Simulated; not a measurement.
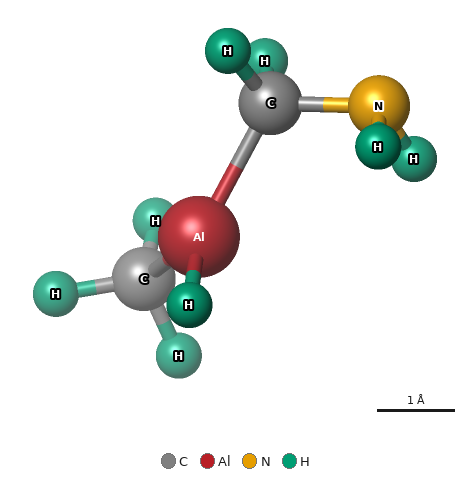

Fig. 1: The starting structure (ball-and-stick view, seen at a tilt). Sticks mark near contacts. Bond lengths as drawn: Al–C 1.93 to 1.98 Å, Al–H 1.55 Å, C–H 1.12 to 1.16 Å, C–N 1.47 Å and H–N 1.05 to 1.09 Å.

## Geometry relaxation, with input and output: C₂H₈AlN (part 1 of 2)

- system: C₂H₈AlN, SMILES [CH3][AlH][CH2]N
- method: RKS PBE-D4/def2-SVP

The geometry: force-field start.

What the program printed:
```
Functional definition: PBE
  name "PBE"
  cite "Perdew, Burke & Ernzerhof, Phys. Rev. Lett. 77, 3865 (1996) doi:10.1103/PhysRevLett.77.3865"
  parent pbe
  parameter kappa = 0.804
  parameter beta = 0.06672455060314922
  exchange = pbe_x(kappa = kappa, mu = beta*pi^2/3)
  correlation = pbe_c(beta = beta)
1145 factors; their error is unknown
mean field evaluation 1: about -10261.2633 eV, gradient 8.0e1 eV
mean field evaluation 2: about -10194.5586 eV, gradient 1.5e2 eV
mean field evaluation 4: about -10276.6105 eV, gradient 1.0e1 eV
mean field evaluation 8: about -10276.9575 eV, gradient 3.2e-1 eV
mean field evaluation 16: about -10276.8990 eV, gradient 2.4e-3 eV
mean field -10276.89899069 eV, -377.6690719756 hartree, gradient 2.8e-5 eV, S^2 0.000000; 0 other end points of the search recorded, 0 dependent functions left out
the calculation of the forces begins
reference -10276.89903051 eV, -377.6690734390 hartree; 20, 20 occupied and 80, 80 virtual orbitals, 1145 factors
relax step   1: F+E_penalty+E_count = -10277.08587010 eV  Δ(F+E_penalty+E_count) = +0.000e0 eV  max|allowed force component| = 1.561e0 eV/Å  Δτ_max = 0.0000 Å  (29 SCF iters, accepted)
these checks for a lower state are left out or cut short: starts, cluster_reference, orbital_swaps, neighbouring_geometries, increment
1145 factors; their error is unknown
mean field -10277.12494199 eV, -377.6773755325 hartree, gradient 2.6e-5 eV, S^2 0.000000; 0 other end points of the search recorded, 0 dependent functions left out
[... from here on the field's lines of each further geometry are left out, up to the last ...]
relax step   2: F+E_penalty+E_count = -10277.30883214 eV  Δ(F+E_penalty+E_count) = -2.230e-1 eV  max|allowed force component| = 8.126e-1 eV/Å  Δτ_max = 0.1045 Å  (28 SCF iters, accepted)
relax step   3: F+E_penalty+E_count = -10277.35103823 eV  Δ(F+E_penalty+E_count) = -4.221e-2 eV  max|allowed force component| = 2.396e-1 eV/Å  Δτ_max = 0.0768 Å  (29 SCF iters, accepted)
relax step   4: F+E_penalty+E_count = -10277.35325797 eV  Δ(F+E_penalty+E_count) = -2.220e-3 eV  max|allowed force component| = 3.460e-1 eV/Å  Δτ_max = 0.1548 Å  (27 SCF iters, accepted)
relax step   5: F+E_penalty+E_count = -10277.37134717 eV  Δ(F+E_penalty+E_count) = -1.809e-2 eV  max|allowed force component| = 1.463e-1 eV/Å  Δτ_max = 0.0474 Å  (28 SCF iters, accepted)
relax step   6: F+E_penalty+E_count = -10277.38152093 eV  Δ(F+E_penalty+E_count) = -1.017e-2 eV  max|allowed force component| = 1.023e-1 eV/Å  Δτ_max = 0.0971 Å  (29 SCF iters, accepted)
relax step   7: F+E_penalty+E_count = -10277.39914614 eV  Δ(F+E_penalty+E_count) = -1.763e-2 eV  max|allowed force component| = 3.036e-1 eV/Å  Δτ_max = 0.1951 Å  (28 SCF iters, accepted)
relax step   8: F+E_penalty+E_count = -10277.41557595 eV  Δ(F+E_penalty+E_count) = -1.643e-2 eV  max|allowed force component| = 5.611e-1 eV/Å  Δτ_max = 0.1956 Å  (28 SCF iters, accepted)
relax step   9: F+E_penalty+E_count = -10277.44313953 eV  Δ(F+E_penalty+E_count) = -2.756e-2 eV  max|allowed force component| = 4.492e-1 eV/Å  Δτ_max = 0.1152 Å  (30 SCF iters, accepted)
relax step  10: F+E_penalty+E_count = -10277.47865905 eV  Δ(F+E_penalty+E_count) = -3.552e-2 eV  max|allowed force component| = 3.627e-1 eV/Å  Δτ_max = 0.1968 Å  (28 SCF iters, accepted)
relax step  11: F+E_penalty+E_count = -10277.49181736 eV  Δ(F+E_penalty+E_count) = -1.316e-2 eV  max|allowed force component| = 4.657e-1 eV/Å  Δτ_max = 0.1701 Å  (28 SCF iters, accepted)
relax step  12: F+E_penalty+E_count = -10277.51111215 eV  Δ(F+E_penalty+E_count) = -1.929e-2 eV  max|allowed force component| = 5.561e-1 eV/Å  Δτ_max = 0.0478 Å  (28 SCF iters, accepted)
relax step  13: F+E_penalty+E_count = -10277.57294155 eV  Δ(F+E_penalty+E_count) = -6.183e-2 eV  max|allowed force component| = 2.462e0 eV/Å  Δτ_max = 0.1920 Å  (34 SCF iters, accepted)
relax step  14: F+E_penalty+E_count = -10277.70517050 eV  Δ(F+E_penalty+E_count) = -1.322e-1 eV  max|allowed force component| = 2.843e0 eV/Å  Δτ_max = 0.1505 Å  (28 SCF iters, accepted)
relax step  15: F+E_penalty+E_count = -10277.89304307 eV  Δ(F+E_penalty+E_count) = -1.879e-1 eV  max|allowed force component| = 9.092e-1 eV/Å  Δτ_max = 0.2000 Å  (28 SCF iters, accepted)
relax step  16: F+E_penalty+E_count = -10277.92230986 eV  Δ(F+E_penalty+E_count) = -2.927e-2 eV  max|allowed force component| = 4.307e-1 eV/Å  Δτ_max = 0.0822 Å  (28 SCF iters, accepted)
relax step  17: F+E_penalty+E_count = -10277.92639600 eV  Δ(F+E_penalty+E_count) = -4.086e-3 eV  max|allowed force component| = 1.949e-1 eV/Å  Δτ_max = 0.2000 Å  (28 SCF iters, accepted)
relax step  18: F+E_penalty+E_count = -10277.93665497 eV  Δ(F+E_penalty+E_count) = -1.026e-2 eV  max|allowed force component| = 9.280e-2 eV/Å  Δτ_max = 0.0930 Å  (29 SCF iters, accepted)
the calculation of the forces begins
reference -10277.73725348 eV, -377.6998775647 hartree; 20, 20 occupied and 80, 80 virtual orbitals, 1145 factors
relax step  19: F+E_penalty+E_count = -10277.93782247 eV  Δ(F+E_penalty+E_count) = -1.167e-3 eV  max|allowed force component| = 1.466e-2 eV/Å  Δτ_max = 0.0298 Å  (30 SCF iters, accepted)
1145 factors; their error is unknown
mean field evaluation 160: about -10277.7372 eV, gradient 4.6e-2 eV
```

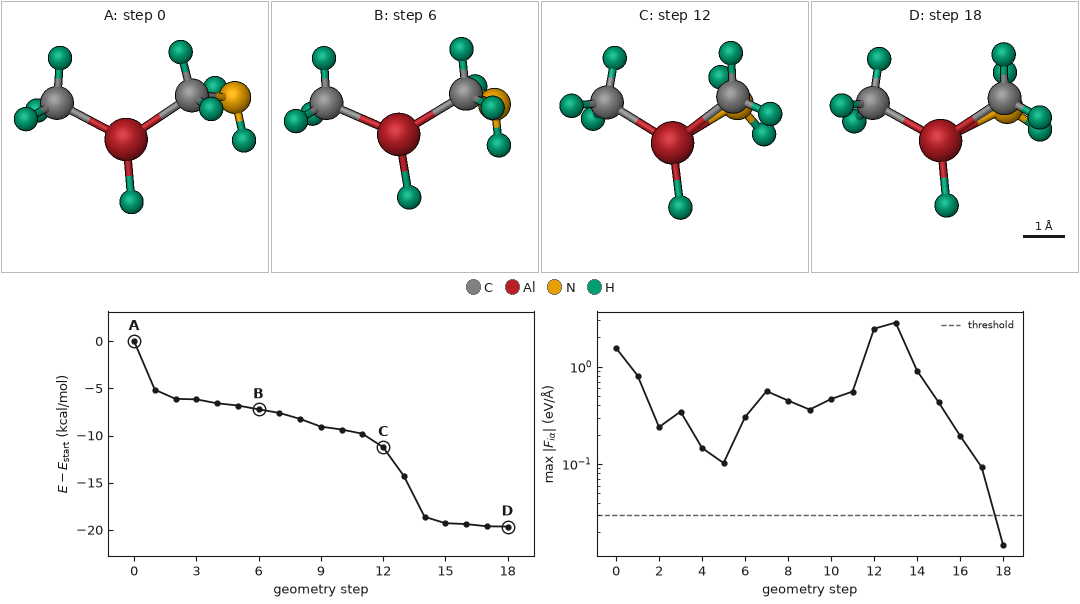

Fig. 2: Frames of the relaxation (ball-and-stick view, seen at a tilt) above the curves, on which the letters mark them (the first geometry is step 0 here and step 1 in the log).

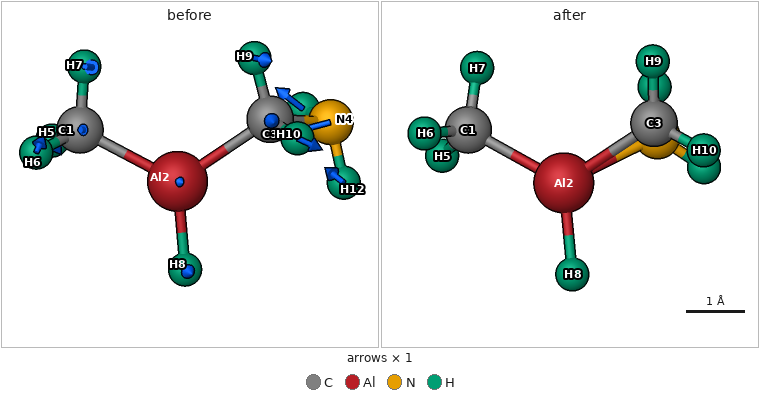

Fig. 3: Before (left) and after (right) the relaxation, at one scale (ball-and-stick view, seen at a tilt). The blue arrows give the displacements, at true length. The atom that moves furthest after the best rigid fit is N4 (0.97 Å). Largest moves by element: N 0.97 Å, H 0.68 Å, C 0.40 Å, Al 0.19 Å. Distances before and after: Al2–N4 2.946 → 2.048 Å, N4–H12 1.086 → 1.027 Å, C3–N4 1.472 → 1.530 Å, Al2–H8 1.554 → 1.605 Å. New bonds form: Al2–N4 (2.95 → 2.05 Å). Among the angles that change: Al2–C3–N4 116.5° → 70.1°, Al2–C3–H9 110.5° → 124.1°, Al2–C3–H10 109.3° → 122.1°. After 18 geometry steps the energy has fallen by 19.6 kcal/mol. Largest force component: 1.6 eV/Å at the start, 0.015 eV/Å at the end. (Atoms are counted from 1 in the order of the input.)

```
mean field -10277.73721334 eV, -377.6998760896 hartree, gradient 2.4e-5 eV, S^2 0.000000; 1 other end points of the search recorded, 0 dependent functions left out
the calculation of the forces begins
reference -10277.73725348 eV, -377.6998775647 hartree; 20, 20 occupied and 80, 80 virtual orbitals, 1145 factors
Total energy: -10277.93786260 eV, -377.7072498142 hartree
Atom 0 at    -1.325132     1.357703    -0.578041 Å, force     0.009005    -0.004002    -0.007534 eV/Å
Atom 1 at    -0.619556    -0.054219     0.608714 Å, force     0.008990     0.012158    -0.005787 eV/Å
Atom 2 at     1.332389    -0.327563     0.777550 Å, force     0.001730    -0.012774    -0.009079 eV/Å
Atom 3 at     0.776719    -1.216282    -0.337577 Å, force    -0.014657     0.003735    -0.007847 eV/Å
Atom 4 at    -2.205732     1.002515    -1.154555 Å, force    -0.003420     0.012680    -0.003173 eV/Å
Atom 5 at    -1.659795     2.246246    -0.000477 Å, force    -0.009640    -0.006983     0.008050 eV/Å
Atom 6 at    -0.570167     1.720945    -1.307848 Å, force     0.003014    -0.009355     0.004783 eV/Å
Atom 7 at    -1.555963    -0.993807     1.512281 Å, force    -0.001444    -0.003081     0.002419 eV/Å
Atom 8 at     2.092199     0.370391     0.380749 Å, force     0.000148     0.013526     0.007343 eV/Å
Atom 9 at     1.772424    -0.944330     1.582426 Å, force     0.004350     0.005511    -0.000590 eV/Å
Atom 10 at     1.142710    -0.993571    -1.270952 Å, force     0.001681    -0.003870     0.008424 eV/Å
Atom 11 at     0.896905    -2.223228    -0.178169 Å, force     0.000243    -0.007546     0.002990 eV/Å
Dipole moment:     0.498811    -0.289935    -0.368924 e Å
```

Trajectory as extended XYZ (Å, eV, eV/Å), 18 of the 19 frames kept, from step=1 to step=19:
```
12
Properties=species:S:1:pos:R:3:forces:R:3 step=1 energy=-10277.08587
C    -1.3379    1.5728   -0.4613   -1.3521   1.0673  -0.3485
Al   -0.7368   -0.0349    0.4276    0.6040   0.3692   0.0313
C     1.1997   -0.4426    0.4419    0.5379   0.6536   1.5374
N     1.6102   -1.7006   -0.2035   -1.5523  -1.5608  -0.0673
H    -2.0794    1.3332   -1.3097    0.6971   0.3330   0.7760
H    -1.9170    2.2716    0.2618    0.5972  -0.7972  -0.8139
H    -0.4967    2.1769   -0.8885   -0.2880  -0.1902   0.0664
H    -1.7299   -1.0139    1.1135   -0.4884  -0.5574   0.2482
H     1.7780    0.3945   -0.0165    0.0057  -0.0218   0.0714
H     1.5748   -0.4820    1.5355   -0.2758   0.1326  -1.0274
H     1.1863   -1.6654   -1.1670    0.4391  -0.3791   0.5676
H     1.0257   -2.4648    0.3003    1.0756   0.9508  -1.0411
12
Properties=species:S:1:pos:R:3:forces:R:3 step=2 energy=-10277.30883
C    -1.3837    1.6169   -0.4683   -0.4819   0.4656  -0.1409
Al   -0.7040    0.0325    0.4566    0.1064  -0.1231  -0.0832
C     1.2279   -0.4523    0.4705    0.3506   0.2046   0.5564
N     1.5930   -1.7445   -0.1814   -0.8126  -0.4500  -0.0969
H    -2.1092    1.3738   -1.2912    0.2451  -0.0003   0.2489
H    -1.9645    2.2811    0.2317    0.2222  -0.2388  -0.2065
H    -0.5759    2.2408   -0.9120   -0.0706  -0.0512   0.0382
H    -1.7225   -1.0320    1.0804   -0.1070  -0.1144   0.0545
H     1.8340    0.3616    0.0076    0.0076  -0.0922  -0.0423
H     1.6109   -0.4811    1.5320   -0.1043  -0.0513  -0.3920
H     1.2336   -1.7375   -1.1590    0.2229  -0.0200   0.3101
H     1.0374   -2.5144    0.2672    0.4214   0.4711  -0.2465
12
Properties=species:S:1:pos:R:3:forces:R:3 step=3 energy=-10277.35104
C    -1.4001    1.6311   -0.4726    0.0834   0.0203  -0.0617
Al   -0.6745    0.0402    0.4382    0.0102  -0.0258   0.0470
C     1.2670   -0.4351    0.4929    0.0810  -0.0116  -0.0501
N     1.5424   -1.7518   -0.1662   -0.1492   0.2397  -0.0748
H    -2.0995    1.3592   -1.2890   -0.0541  -0.0561  -0.0794
H    -1.9957    2.2529    0.2271   -0.0391   0.0310   0.1029
H    -0.6160    2.2857   -0.9073    0.0017  -0.0151   0.0096
H    -1.7032   -1.0593    1.0361    0.0811   0.0219  -0.0538
H     1.9068    0.3374    0.0056   -0.0577  -0.0641  -0.0051
H     1.6598   -0.4888    1.5306    0.0221  -0.0354   0.0586
H     1.2062   -1.7380   -1.1398    0.0777   0.0355  -0.0602
H     0.9837   -2.4888    0.2784   -0.0571  -0.1402   0.1671
12
Properties=species:S:1:pos:R:3:forces:R:3 step=4 energy=-10277.35326
C    -1.3999    1.6366   -0.4835   -0.0023  -0.0242   0.0568
Al   -0.6593    0.0844    0.4697    0.1594  -0.3460  -0.1495
C     1.2719   -0.4179    0.5164    0.1729  -0.0341  -0.0266
N     1.4735   -1.7361   -0.1577   -0.0462   0.2314   0.0696
H    -2.0969    1.3358   -1.2928   -0.0331  -0.0114  -0.0307
H    -1.9947    2.2463    0.2279   -0.0726   0.0984   0.0108
H    -0.6204    2.2932   -0.9186    0.0098   0.0218  -0.0083
H    -1.5931   -1.1379    0.9609   -0.1090   0.0872   0.0378
H     1.9173    0.3286    0.0029    0.0186   0.0068   0.0198
H     1.6923   -0.4974    1.5419    0.0258   0.0042   0.0092
H     1.1608   -1.7198   -1.1365   -0.0281   0.0442  -0.0501
H     0.9257   -2.4710    0.3036   -0.0952  -0.0783   0.0613
12
Properties=species:S:1:pos:R:3:forces:R:3 step=5 energy=-10277.37135
C    -1.4010    1.6229   -0.4849    0.0357  -0.0559  -0.0023
Al   -0.6359    0.0684    0.4566    0.0304  -0.1433  -0.0052
C     1.3005   -0.4116    0.5277    0.0118  -0.0615  -0.0148
N     1.4549   -1.7289   -0.1615   -0.0506   0.1463   0.0331
H    -2.0904    1.3140   -1.2989   -0.0187  -0.0012  -0.0204
H    -2.0105    2.2264    0.2216   -0.0270   0.0303   0.0178
H    -0.6306    2.2920   -0.9179    0.0020   0.0302  -0.0150
H    -1.6152   -1.1141    0.9723    0.0318   0.0680  -0.0016
H     1.9566    0.3268    0.0169   -0.0018  -0.0096   0.0065
H     1.7206   -0.5090    1.5515    0.0143  -0.0086   0.0008
H     1.1449   -1.6890   -1.1415    0.0057   0.0215  -0.0192
H     0.8832   -2.4533    0.2923   -0.0335  -0.0162   0.0203
12
Properties=species:S:1:pos:R:3:forces:R:3 step=6 energy=-10277.38152
C    -1.3943    1.5988   -0.4974    0.0256  -0.0661  -0.0490
Al   -0.6068    0.0662    0.4683    0.0110  -0.0266   0.0486
C     1.3272   -0.4012    0.5589   -0.0267  -0.0656   0.0275
N     1.4041   -1.7029   -0.1733   -0.0846   0.1023   0.0018
H    -2.0825    1.2656   -1.3046    0.0063   0.0154   0.0068
H    -2.0138    2.2029    0.2024    0.0063  -0.0098   0.0050
H    -0.6399    2.2781   -0.9445   -0.0080   0.0075  -0.0023
H    -1.5831   -1.1113    0.9932    0.0387   0.0376   0.0056
H     1.9989    0.3264    0.0542   -0.0077  -0.0183  -0.0012
H     1.7572   -0.5444    1.5739   -0.0151  -0.0139  -0.0452
H     1.1105   -1.6171   -1.1568    0.0304  -0.0035   0.0365
H     0.7995   -2.4163    0.2596    0.0238   0.0411  -0.0340
```

The run behind this (12 atoms in its input) took 29 s of wall time on 2 threads of Intel Xeon Platinum 8223CL. The command was `dft run in.yaml --threads 2 --pin off --events-out ev --progress --plain --max-ram 4352MiB`. The host was shared, and the program was a development build.
